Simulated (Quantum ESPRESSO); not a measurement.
Single-point calculation, with input and output: SiO$_{2}$

SiO$_{2}$ (P2₁, 12 atoms in the cell), computed with Kohn-Sham DFT of a periodic cell, PBE, SSSP 1.3 efficiency PBE, no spin polarisation (Quantum ESPRESSO 7.5).

The structure derives from a Materials Project entry.

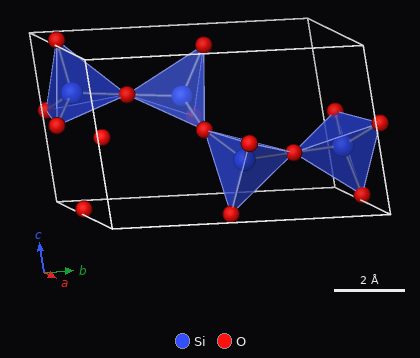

The structure (polyhedral view of the cell of the calculation, seen slightly off an axis; polyhedra are completed across the faces of the cell).

Input:
```python
import numpy as np
from ase.calculators.espresso import Espresso, EspressoProfile
from ase.io import read

atoms = read('SiO2.xyz')

input_data = {
    'control': {'calculation': 'scf', 'prefix': 'pwscf', 'outdir': './tmp', 'tprnfor': True, 'tstress': True, 'disk_io': 'nowf'},
    'system': {'ecutwfc': 55.0, 'ecutrho': 440.0, 'nbnd': 43, 'occupations': 'smearing', 'smearing': 'fd', 'degauss': 0.00367493},
    'electrons': {'conv_thr': 2.4e-09, 'electron_maxstep': 120, 'mixing_beta': 0.5},
}
pseudopotentials = {'O': 'O.pbe-n-kjpaw_psl.0.1.UPF', 'Si': 'Si.pbe-n-rrkjus_psl.1.0.0.UPF'}
profile = EspressoProfile(command='mpirun -n 2 pw.x -nk 2', pseudo_dir='pseudo')
dft = Espresso(profile=profile, input_data=input_data, pseudopotentials=pseudopotentials, kpts=(6, 3, 6), koffset=(0, 0, 0))
atoms.calc = dft

print(f'energy {atoms.get_potential_energy():.8f} eV')
print('forces (eV/A)')
print(np.round(atoms.get_forces(), 6))
print('stress (eV/A^3, Voigt)')
print(np.round(atoms.get_stress(), 8))
print(f'Fermi level {dft.get_fermi_level():.4f} eV')
```

File SiO2.xyz:
```
12
Lattice="5.1867970000 0.0000000000 0.0000000000 0.0000000000 8.4647160000 0.0000000000 -2.5510560000 0.0000000000 4.5616380000" Properties=species:S:1:pos:R:3 pbc="T T T"
Si     2.8854434296      4.7705446433      1.4338094945
Si    -0.2497024296      0.5381866433      3.1278285055
Si     0.3063594619      3.7142327336      2.9541487003
Si     2.3293815381      7.9465907336      1.6074892997
O      2.6048159530      6.3581952410      1.5236646398
O      0.9268143104      8.1693651293      2.3891989572
O      0.4166733405      4.3359745886      4.4411879486
O      0.0309250470      2.1258372410      3.0379733602
O      1.7089266896      3.9370071293      2.1724390428
O      2.2190676595      0.1036165886      0.1204500514
O     -0.8830651897      4.4578664990      2.1482395532
O      3.5188061897      0.2255084990      2.4133984468
```

Machine: 2 threads of Arm Neoverse V1, 24 GiB of memory available, shared host.

Launch command:
```bash
OMP_NUM_THREADS=1 python run.py
```

What the program printed:
```
energy -5174.35912142 eV
forces (eV/A)
[[ 0.014014 -0.014076  0.004288]
 [-0.014014 -0.014076 -0.004288]
 [ 0.019829  0.007193 -0.01455 ]
 [-0.019829  0.007193  0.01455 ]
 [ 0.006568 -0.006417  0.008594]
 [-0.015109 -0.051112  0.004285]
 [ 0.022782  0.023266  0.001753]
 [-0.006568 -0.006417 -0.008594]
 [ 0.015109 -0.051112 -0.004285]
 [-0.022782  0.023266 -0.001753]
 [ 0.010592  0.041145 -0.012634]
 [-0.010592  0.041145  0.012634]]
stress (eV/A^3, Voigt)
[-0.00220082 -0.0029179  -0.00243036 -0.         -0.0001818  -0.        ]
Fermi level 4.4326 eV
```

Summary:

| quantity | value |
| --- | --- |
| outcome | converged |
| space group (tolerance 0.01 Å) | P2₁ (4) |
| electrons treated | 64 |
| free energy | −5174.3596 eV |
| Fermi energy | 4.433 eV |
| gap on the k-point mesh | 5.39 eV |
| pressure | 0.40 GPa |
| largest force (length of the vector) | 0.053 eV/Å |
| wall time | 3.8 min (CPU time 7.6 min) |
| peak memory | 1.2 GiB |
